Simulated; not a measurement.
# Dielectric function of SrO

SrO, cubic, space group Fm3̄m (No. 225); a = 5.133 Å. The response was computed with PBE, for independent particles, on a mesh of 8 × 8 × 8 k-points, with Gaussian lines of 0.25 eV full width.

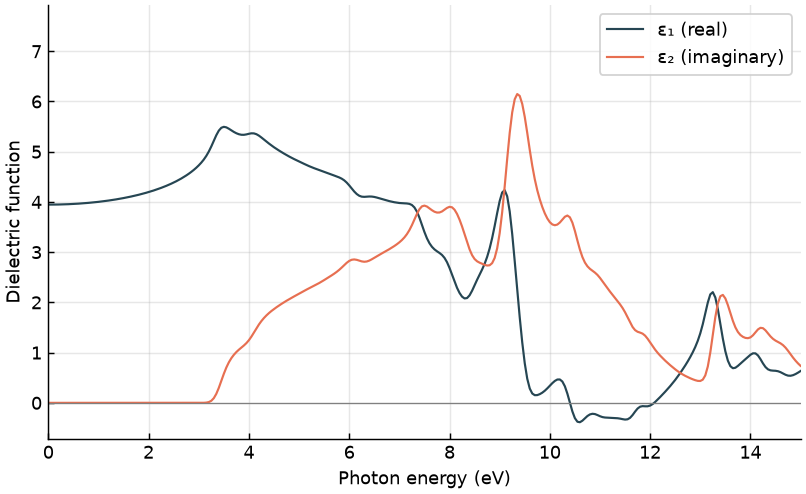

## Questions

1. What refractive index does the plot give for light well below the gap?
2. At which photon energy is ε₂ largest?

## Answers

1. √3.95 = 1.99.
2. At 9.3 eV.

Small bumps, above all near the onset, can be left over from the k-mesh. Excitons are missing, so measured absorption is stronger near its onset. Local fields are left out too. PBE as a rule gives too small a gap, so direct absorption probably starts at a higher energy in the real crystal.

Cost of the run (SCF and optical response, PBE, SrO, 2 atoms, k-mesh 8×8×8, cutoff 420 eV, dense mesh 8×8×8): 2.2 s of wall time on 4 threads of Arm Neoverse V2, shared host.
